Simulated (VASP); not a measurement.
# TiSb2: structure and properties in VASP, part 3 of 6

What structure and properties does LDA give TiSb2, and how near are they to the measured ones? The start is a cell from a database of measured crystal structures.

VASP 6.6.1, plane waves and PAW; the level of theory is named at each step.

So far. Step 4 (Density, ELF and potential (LDA)): In this run the pressure is -0.04 GPa, small enough to go on. Step 5 (Band structure (LDA)): There is no gap at this level.

## (6) Density of states (LDA)

Level of this step: LDA; plane waves and PAW (Ti_sv, Sb) (VASP).

Here the states are counted by energy and projected on the atoms. The mesh is finer than in the run before.

The input, INCAR:

```
SYSTEM = TiSb2
PREC = Accurate
ENCUT = 400
EDIFF = 1E-06
NELM = 100
ISMEAR = -5
SIGMA = 0.05
LREAL = .FALSE.
ALGO = Normal
GGA = CA
NBANDS = 38
LASPH = .TRUE.
LORBIT = 11
LWAVE = .FALSE.
LCHARG = .FALSE.
KPAR = 4
NEDOS = 2001
```

The input, POSCAR:

```
TiSb2
1.0
   -3.2874838596      3.2874838596      2.8436838555
    3.2874838596     -3.2874838596      2.8436838555
    3.2874838596      3.2874838596     -2.8436838555
Ti Sb
2 4
Direct
    0.2500000000      0.2500000000      0.0000000000
    0.7500000000      0.7500000000      0.0000000000
    0.6533027737      0.1533027737      0.8066055473
    0.1533027737      0.3466972263      0.5000000000
    0.3466972263      0.8466972263      0.1933944527
    0.8466972263      0.6533027737      0.5000000000
```

The input, KPOINTS:

```
Automatic mesh
0
Gamma
7 7 7
0 0 0
```

PAW data sets: Ti_sv and Sb (LDA family, release 64).

Command:

```bash
> mpirun -np 4 vasp_std
```

What it wrote:

```text
[... set-up lines as in an earlier step ...]
 entering main loop
       N       E                     dE             d eps       ncg     rms          rms(c)
DAV:   1     0.390790736463E+03    0.39079E+03   -0.15962E+04  3048   0.934E+02
DAV:   2     0.301718792065E+01   -0.38777E+03   -0.37272E+03  3370   0.304E+02
DAV:   3    -0.374066735297E+02   -0.40424E+02   -0.39433E+02  4412   0.910E+01
DAV:   4    -0.414022913419E+02   -0.39956E+01   -0.39283E+01  4638   0.242E+01
DAV:   5    -0.415833956142E+02   -0.18110E+00   -0.18107E+00  3902   0.407E+00    0.146E+01
DAV:   6    -0.405385528188E+02    0.10448E+01   -0.10484E+01  3822   0.253E+01    0.771E+00
DAV:   7    -0.394248340565E+02    0.11137E+01   -0.36296E+00  3586   0.155E+01    0.527E+00
DAV:   8    -0.392780383911E+02    0.14680E+00   -0.56085E-01  3530   0.537E+00    0.816E-01
DAV:   9    -0.392723103869E+02    0.57280E-02   -0.48257E-02  3750   0.168E+00    0.370E-01
DAV:  10    -0.392722068031E+02    0.10358E-03   -0.40837E-03  4272   0.404E-01    0.103E-01
DAV:  11    -0.392722010037E+02    0.57995E-05   -0.53358E-04  3782   0.120E-01    0.859E-02
DAV:  12    -0.392721273015E+02    0.73702E-04   -0.81528E-05  3768   0.722E-02    0.118E-02
DAV:  13    -0.392721267605E+02    0.54102E-06   -0.71046E-06  3512   0.154E-02
   1 F= -.39272127E+02 E0= -.39272127E+02  d E =0.000000E+00
 -----------------------------------------------------------------------------
|                                                                             |
|           W    W    AA    RRRRR   N    N  II  N    N   GGGG   !!!           |
|           W    W   A  A   R    R  NN   N  II  NN   N  G    G  !!!           |
|           W    W  A    A  R    R  N N  N  II  N N  N  G       !!!           |
|           W WW W  AAAAAA  RRRRR   N  N N  II  N  N N  G  GGG   !            |
|           WW  WW  A    A  R   R   N   NN  II  N   NN  G    G                |
|           W    W  A    A  R    R  N    N  II  N    N   GGGG   !!!           |
|                                                                             |
|     Tetrahedron method does not include variations of the Fermi             |
|     occupations, so forces and stress will be inaccurate. We suggest        |
|     using a different smearing scheme ISMEAR = 1 or 2 for metals in         |
|     relaxations.                                                            |
|                                                                             |
 -----------------------------------------------------------------------------
```

Elapsed: 26 s, on 4 MPI ranks of Intel Xeon Platinum 8259CL at 2.50GHz (Skylake/Cascade Lake), shared host; peak memory 0.94 GiB.

OUTCAR, selected parts (step 6):

```text
   k-points           NKPTS =     40   k-points in BZ     NKDIM =     40   number of bands    NBANDS=     38

   NELECT =      44.0000    total number of electrons

 E-fermi :  10.2579

 k-point     1 :       0.0000    0.0000    0.0000
  band No.  band energies     occupation
    ...
     18       7.1241      2.00000
     19       7.1241      2.00000
     20       7.7834      2.00000
     21       8.5095      2.00000
     22       9.3086      2.00000
     23      10.6680      0.00000
     24      11.0459      0.00000
     25      11.7642      0.00000
     26      11.7642      0.00000
     27      12.0860      0.00000
    ...

  Total        0.0878305      0.0878305     -0.1834817      0.0000000      0.0000000     -0.0000000
  in kB        1.1446890      1.1446890     -2.3913044      0.0000000      0.0000000     -0.0000000
  external PRESSURE =      -0.0339755 kB  Pullay stress =       0.0000000 kB

 POSITION                                       TOTAL-FORCE (eV/Angst)
 -----------------------------------------------------------------------------------
      0.00000      0.00000      1.42184         0.000000      0.000000      0.000000
      0.00000      0.00000      4.26553         0.000000      0.000000      0.000000
      1.00796      4.29544      0.00000        -0.002484     -0.002484      0.000000
      2.27952      1.00796      0.00000         0.002484     -0.002484      0.000000
      2.27952     -1.00796      2.84368         0.002484      0.002484     -0.000000
      1.00796      2.27952      2.84368        -0.002484      0.002484      0.000000
 -----------------------------------------------------------------------------------
    total drift:                                0.000000     -0.000000      0.000000

  FREE ENERGIE OF THE ION-ELECTRON SYSTEM (eV)
  ---------------------------------------------------
  free  energy   TOTEN  =       -39.2721267605 eV

  energy  without entropy=      -39.2721267605  energy(sigma->0) =      -39.27212676

[... 7 parts as in an earlier step ...]

[... 9 further parts left out ...]
```

With tetrahedra the forces and stress of a metal are not exact derivatives of the energy.

This step gave:

* irreducible k-points: 40
* free energy (TOTEN): -39.27 eV
* Fermi energy: 10.26 eV
* pressure: -0.003398 GPa
* DOS at the Fermi level: 0.5737 states/eV/cell

The density of states has structure finer than the step of the table below, so its rows give means over 1 eV, whole bins alone (the curve runs from -12.0 to 2.36 eV). Peaks (eV: height): total 1.4: 7.31, 1.7: 8.35, 2.0: 9.43, 2.3: 6.61; Ti d 1.4: 4.76, 1.7: 5.49, 2.0: 5.58, 2.3: 3.27; Sb p -4.7: 1.20, -3.4: 1.20, -2.6: 1.67, -1.7: 1.33; Sb s -11.3: 0.767, -8.7: 2.11, 2.0: 0.483; Sb d 0.6: 0.137, 1.4: 0.131, 2.0: 0.186, 2.3: 0.157.

States under -12.0 eV and over 2.4 eV are left out. Density of states against energy, zero at the Fermi level; means over each step; values in states/eV/cell:

```tsv
energy (eV)	total	Ti d	Sb p	Sb s	Sb d	Ti p	Ti s
-11	1.07	0.00599	0.0332	0.517	8.4e-4	0.0103	0.00770
-10	1.99	0.0207	0.0586	1.01	0.00365	0.0204	0.0210
-9	2.63	0.0489	0.0629	1.44	0.00661	0.0277	0.0182
-8	0.920	0.0238	0.0159	0.537	0.00214	0.00940	0.00465
-7	0	0	0	0	0	0	0
-6	0.684	0.0287	0.194	0.0165	0.00161	0.00754	0.0211
-5	2.96	0.132	0.829	0.118	0.0140	0.0428	0.0932
-4	2.55	0.181	0.685	0.150	0.0168	0.0547	0.0708
-3	3.89	0.547	1.05	0.0968	0.0404	0.102	0.0474
-2	4.31	0.887	1.15	0.0734	0.0567	0.0937	0.0209
-1	4.84	1.94	0.897	0.0453	0.0642	0.0495	0.0180
0	2.47	1.15	0.346	0.0412	0.0500	0.0260	0.0178
1	5.24	3.09	0.423	0.184	0.109	0.0401	0.0496
```

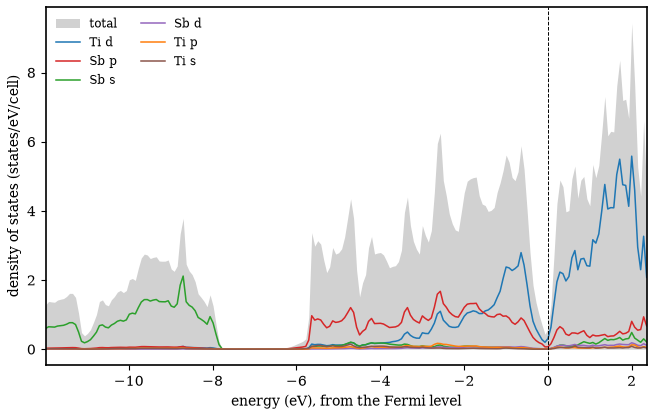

Density of states against energy.

The finer mesh and the other smearing move the Fermi level by -0.07 eV from the 5×5×5 run, one measure of the sampling error in the zero of the bands above. Of the states within 0.3 eV of the Fermi level, the largest shares in the PAW spheres are Ti d 46 % and Sb p 14 %. The rest lies in smaller channels or between the spheres.

## (7) Band structure (LDA + SOC)

This step: LDA, spin-orbit coupling; plane waves and PAW (Ti_sv, Sb) (VASP 6.6.1).

Levels along the symmetry lines show where the bands peak and cross; KPOINTS_OPT computes them in the converged potential. Spin-orbit coupling needs spinors and the noncollinear program, where each band holds one electron.

The input, INCAR:

```
SYSTEM = TiSb2
PREC = Accurate
ENCUT = 400
EDIFF = 1E-06
NELM = 100
ISMEAR = 0
SIGMA = 0.05
LREAL = .FALSE.
ALGO = Normal
GGA = CA
LNONCOLLINEAR = .TRUE.
MAGMOM = 0 0 0 0 0 0 0 0 0 0 0 0 0 0 0 0 0 0
NBANDS = 56
GGA_COMPAT = .FALSE.
LASPH = .TRUE.
LSORBIT = .TRUE.
LMAXMIX = 4
LORBIT = 11
LWAVE = .FALSE.
LCHARG = .FALSE.
KPAR = 4
```

POSCAR is that of step 6.

The input, KPOINTS:

```
Automatic mesh
0
Gamma
4 4 4
0 0 0
```

The input, KPOINTS_OPT:

```
Line mode
16
Line-mode
Reciprocal
  0.00000000   0.00000000   0.00000000 GAMMA
  0.00000000   0.00000000   0.50000000 X

  0.00000000   0.00000000   0.50000000 X
 -0.50000000   0.50000000   0.50000000 M

 -0.50000000   0.50000000   0.50000000 M
  0.00000000   0.00000000   0.00000000 GAMMA

  0.00000000   0.00000000   0.00000000 GAMMA
  0.43705761   0.43705761  -0.43705761 Z

  0.43705761   0.43705761  -0.43705761 Z
  0.25000000   0.25000000   0.25000000 P

  0.25000000   0.25000000   0.25000000 P
  0.00000000   0.50000000   0.00000000 N

  0.00000000   0.50000000   0.00000000 N
 -0.43705761   0.56294239   0.43705761 Z1

 -0.43705761   0.56294239   0.43705761 Z1
 -0.50000000   0.50000000   0.50000000 M

  0.00000000   0.00000000   0.50000000 X
  0.25000000   0.25000000   0.25000000 P
```

Command:

```bash
> mpirun -np 4 vasp_ncl
```

What it wrote:

```text
[... set-up lines as in an earlier step ...]
 entering main loop
       N       E                     dE             d eps       ncg     rms          rms(c)
DAV:   1     0.425249964086E+03    0.42525E+03   -0.16413E+04  1480   0.127E+03
DAV:   2     0.164566801093E+02   -0.40879E+03   -0.39732E+03  1576   0.400E+02
DAV:   3    -0.354024220769E+02   -0.51859E+02   -0.50640E+02  2120   0.132E+02
DAV:   4    -0.414051379569E+02   -0.60027E+01   -0.59558E+01  2240   0.382E+01
DAV:   5    -0.418184739126E+02   -0.41334E+00   -0.41298E+00  2096   0.891E+00    0.150E+01
DAV:   6    -0.405778328792E+02    0.12406E+01   -0.27391E+01  2128   0.344E+01    0.761E+00
DAV:   7    -0.396478117686E+02    0.93002E+00   -0.10122E+01  1944   0.198E+01    0.524E+00
DAV:   8    -0.395128498656E+02    0.13496E+00   -0.84831E-01  1856   0.642E+00    0.650E-01
DAV:   9    -0.395150650594E+02   -0.22152E-02   -0.52809E-02  2088   0.150E+00    0.523E-01
DAV:  10    -0.395144408146E+02    0.62424E-03   -0.30048E-03  2096   0.469E-01    0.281E-01
DAV:  11    -0.395145074270E+02   -0.66612E-04   -0.15725E-03  1976   0.365E-01    0.587E-02
DAV:  12    -0.395144571932E+02    0.50234E-04   -0.31418E-04  1904   0.169E-01    0.307E-02
DAV:  13    -0.395144550278E+02    0.21654E-05   -0.30434E-05  2048   0.310E-02    0.423E-03
DAV:  14    -0.395144550469E+02   -0.19136E-07   -0.15506E-06  1360   0.659E-03
   1 F= -.39514455E+02 E0= -.39513752E+02  d E =-.140576E-02  mag=    -0.0000     0.0000    -0.0000
 Start KPOINTS_OPT (optional k-point list driver)
k-point batch [1-13\144]
       N       E                     dE             ncg
DAV:   1     0.205788257314E+04   -0.82937E+03     1520
DAV:   2    -0.326324549116E+04   -0.53211E+04     1584
DAV:   3    -0.391274317685E+04   -0.64950E+03     2032
DAV:   4    -0.398697233126E+04   -0.74229E+02     2280
DAV:   5    -0.399269515912E+04   -0.57228E+01     2072
DAV:   6    -0.399285357914E+04   -0.15842E+00     2256
DAV:   7    -0.399285940968E+04   -0.58305E-02     2120
DAV:   8    -0.399285950337E+04   -0.93687E-04     2136
DAV:   9    -0.399285950646E+04   -0.30884E-05     1600
DAV:  10    -0.399285950652E+04   -0.65380E-07     1336
[...]
k-point batch [144-144\144]
       N       E                     dE             ncg
DAV:   1     0.105171632379E+05   -0.78864E+03      112
DAV:   2     0.100974210093E+05   -0.41974E+03      120
DAV:   3     0.100434119570E+05   -0.54009E+02      168
DAV:   4     0.100376525924E+05   -0.57594E+01      168
DAV:   5     0.100372127260E+05   -0.43987E+00      168
DAV:   6     0.100372007685E+05   -0.11957E-01      160
DAV:   7     0.100372000829E+05   -0.68565E-03      168
DAV:   8     0.100372000707E+05   -0.12127E-04      160
DAV:   9     0.100372000702E+05   -0.57224E-06      128
```

Elapsed: 4.7 min, on 4 MPI ranks; peak memory 1.7 GiB; 19 min of CPU time.

OUTCAR, selected parts (step 7):

```text
   k-points           NKPTS =     13   k-points in BZ     NKDIM =     13   number of bands    NBANDS=     56

   NELECT =      44.0000    total number of electrons

 E-fermi :  10.2477

 k-point     1 :       0.0000    0.0000    0.0000
  band No.  band energies     occupation
    ...
     40       7.8219      1.00000
     41       8.5213      1.00000
     42       8.5213      1.00000
     43       9.3110      1.00000
     44       9.3110      1.00000
     45      10.6630      0.00000
     46      10.6630      0.00000
     47      11.0393      0.00000
     48      11.0393      0.00000
     49      11.7322      0.00000
    ...

  Total        0.2113196      0.2113196     -0.0699126      0.0000000      0.0000000     -0.0000000
  in kB        2.7541139      2.7541139     -0.9111661      0.0000000      0.0000000     -0.0000000
  external PRESSURE =       1.5323539 kB  Pullay stress =       0.0000000 kB

 POSITION                                       TOTAL-FORCE (eV/Angst)
 -----------------------------------------------------------------------------------
      0.00000      0.00000      1.42184         0.000000     -0.000000     -0.000000
      0.00000      0.00000      4.26553        -0.000000     -0.000000     -0.000000
      1.00796      4.29544      0.00000        -0.018575     -0.018575      0.000000
      2.27952      1.00796      0.00000         0.018575     -0.018575     -0.000000
      2.27952     -1.00796      2.84368         0.018575      0.018575     -0.000000
      1.00796      2.27952      2.84368        -0.018575      0.018575     -0.000000
 -----------------------------------------------------------------------------------
    total drift:                                0.000000     -0.000000      0.000000

  FREE ENERGIE OF THE ION-ELECTRON SYSTEM (eV)
  ---------------------------------------------------
  free  energy   TOTEN  =       -39.5144550469 eV

  energy  without entropy=      -39.5130492857  energy(sigma->0) =      -39.51375217

 Spin-Orbit-Coupling matrix elements
 Ion:    1  E_soc:     -0.0129156
 Ion:    2  E_soc:     -0.0129156
 Ion:    3  E_soc:     -0.1277846
 Ion:    4  E_soc:     -0.1277846
 Ion:    5  E_soc:     -0.1277846
 Ion:    6  E_soc:     -0.1277846

 magnetization (x)
# of ion       s       p       d       tot
------------------------------------------
    1        0.000   0.000   0.000   0.000
    2        0.000   0.000   0.000   0.000
    3        0.000   0.000   0.000   0.000
    4       -0.000  -0.000   0.000  -0.000
    5        0.000   0.000   0.000   0.000
    6       -0.000  -0.000   0.000  -0.000
--------------------------------------------------
tot          0.000   0.000   0.000   0.000

 magnetization (y)
# of ion       s       p       d       tot
------------------------------------------
    1        0.000   0.000  -0.000  -0.000
    2        0.000   0.000  -0.000  -0.000
    3       -0.000  -0.000  -0.000  -0.000
    4        0.000   0.000   0.000   0.000
    5       -0.000  -0.000  -0.000  -0.000
    6        0.000   0.000   0.000   0.000
--------------------------------------------------
tot          0.000  -0.000  -0.000  -0.000

 magnetization (z)
# of ion       s       p       d       tot
------------------------------------------
    1        0.000   0.000   0.000   0.000
    2        0.000   0.000   0.000   0.000
    3        0.000   0.000   0.000   0.000
    4        0.000   0.000   0.000   0.000
    5        0.000   0.000   0.000   0.000
    6        0.000   0.000   0.000   0.000
--------------------------------------------------
tot          0.000   0.000   0.000   0.000

[... 7 parts as in an earlier step ...]

[... 9 further parts left out ...]
```

This step gave:

* SCF cycles: 14
* bands: 56
* irreducible k-points: 13
* free energy (TOTEN): -39.51 eV
* energy at zero smearing: -39.51 eV
* Fermi energy: 10.25 eV
* pressure: 0.1532 GPa

On-site spin-orbit energy by atom:

```tsv
atom	on-site spin-orbit energy (eV)
Ti1	-0.013
Ti2	-0.013
Sb3	-0.128
Sb4	-0.128
Sb5	-0.128
Sb6	-0.128
```

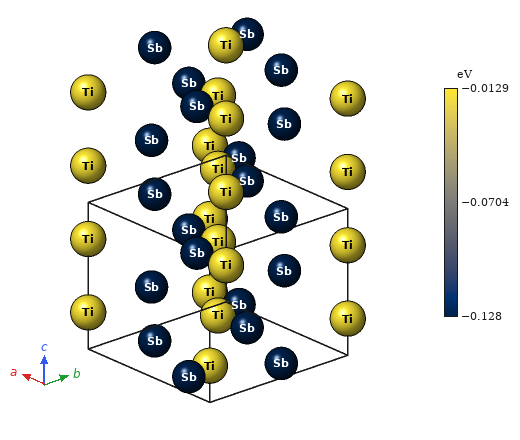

Atoms coloured by on-site spin-orbit energy. 1×1×2 conventional cells are drawn. Some periodic images of atoms are drawn too.

The electronic bands at the labelled points (eV, zero at the Fermi level; # counts the bands kept):

```tsv
point	#23	#24	#25	#26	#27	#28	#29	#30
Γ	-1.73	-1.73	-0.94	-0.94	0.42	0.42	0.79	0.79
X	-0.79	-0.79	-0.69	-0.69	0.33	0.33	0.69	0.69
M	-0.56	-0.56	0.61	0.61	0.63	0.63	0.65	0.65
Γ	-1.73	-1.73	-0.94	-0.94	0.42	0.42	0.79	0.79
Z	-0.52	-0.52	0.45	0.45	0.46	0.46	0.57	0.57
P	-1.12	-1.12	-1.12	-1.12	0.02	0.02	0.02	0.02
N	-0.58	-0.58	-0.58	-0.58	0.50	0.50	0.50	0.50
Z1	-0.52	-0.52	0.45	0.45	0.46	0.46	0.57	0.57
M	-0.56	-0.56	0.61	0.61	0.63	0.63	0.65	0.65
jump to X	-0.79	-0.79	-0.69	-0.69	0.33	0.33	0.69	0.69
P	-1.12	-1.12	-1.12	-1.12	0.02	0.02	0.02	0.02
```

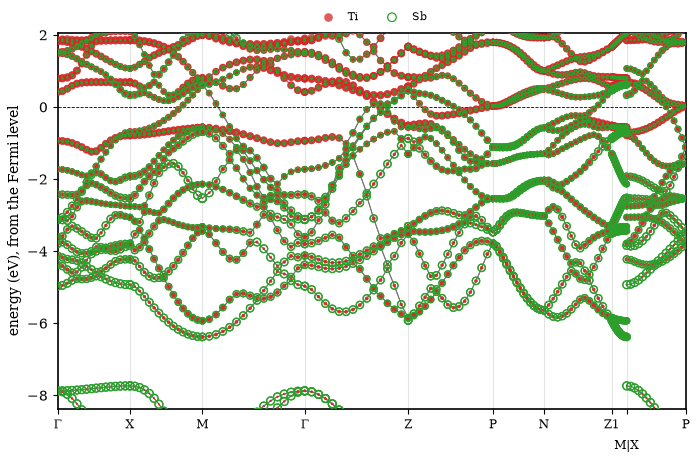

Electronic bands along the path; dots are coloured as in the legend, and their area grows with the weight.

There is no gap at this level.

(Continued in part 4 of 6.)

[Lines on the potential files, build, host, timing and source positions are cut from VASP's logs without a mark.]

[Logs are printed without paths, hosts, clocks, repeated set-up lines and the standing remarks that a program may print on its own settings, such as how far it seeks lower states.]

[Hosts, paths, dates, database ids (printed as entryN), source tags and the programs' standing remarks are cut or masked in the printed files.]

[A measured line is paired with the nearest computed mode of its activity, which favours agreement.]

[In band tables of VASP the shares of atoms and orbitals are scaled to a sum of 1 inside the atoms' spheres.]
